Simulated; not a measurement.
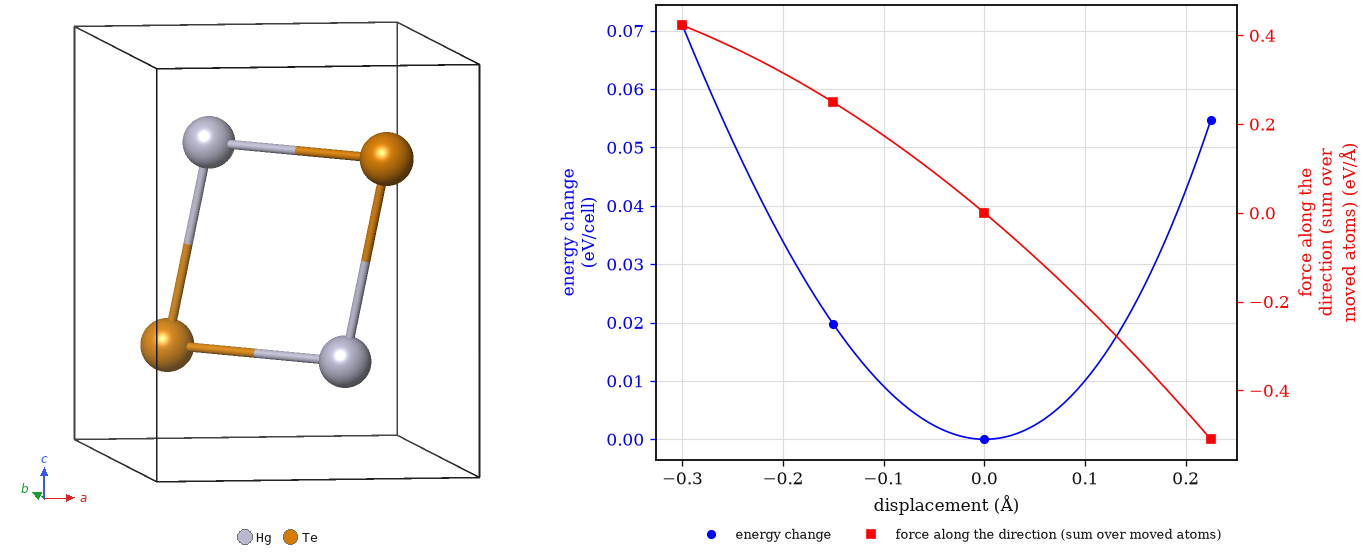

How it was computed, with an electronic-structure code: one atom of a crystal moved along a line, all else fixed, by plane-wave density functional theory with PAW datasets, free energies less that of the undisturbed cell; scalar-relativistic. Level: PBE, no spin polarisation.

wave cutoff 420 eV; k mesh 10×10×8; occupations Gaussian; smearing width 0.15 eV; k shift (0, 0, 0) (mesh steps); start relaxed; moved atom 1; direction (0.5774, 0.5774, 0.5774) (Cartesian unit vector).

Structure:
```yaml
crystal:
  lattice:
    - [2.96643, -3.47839, 0.00000]
    - [2.96643, 3.47839, 0.00000]
    - [0.00000, 0.00000, 5.87818]
  atoms:
    - { symbol: Hg, position: [0.33194, 0.66806, 0.75000] }
    - { symbol: Hg, position: [0.66806, 0.33194, 0.25000] }
    - { symbol: Te, position: [0.77075, 0.22925, 0.75000] }
    - { symbol: Te, position: [0.22925, 0.77075, 0.25000] }
```

**Figure.** Energy change and force along the direction (sum over moved atoms) against displacement for HgTe, space group Cmcm (No. 63). The cell is drawn beside the plot.

The energy rises on both sides of the starting structure, which is therefore a minimum along this path. The energy change is 0.0709 eV/cell at displacement −0.300 Å and 0.0547 eV/cell at 0.225 Å; the lowest computed point is at displacement 0.000 Å (0.0000 eV/cell), and no other minimum shows among the points. The force along the direction (sum over moved atoms) falls from 0.4226 eV/Å at displacement −0.300 Å to −0.5101 eV/Å at 0.225 Å, and changes sign near 0.00 Å.

Run times: 4 of the runs behind this (PBE single point; inputs of 4 atoms) took 17 to 77 s of wall time each, on one thread of AMD EPYC 9R45 (Zen 5). Launch command: `dft run input.yaml --threads 1 --pin off --max-ram 2560MiB --backend cpu --events-out ev --progress --plain --runs-dir out`. The hosts were shared with other jobs. The program was a development build.
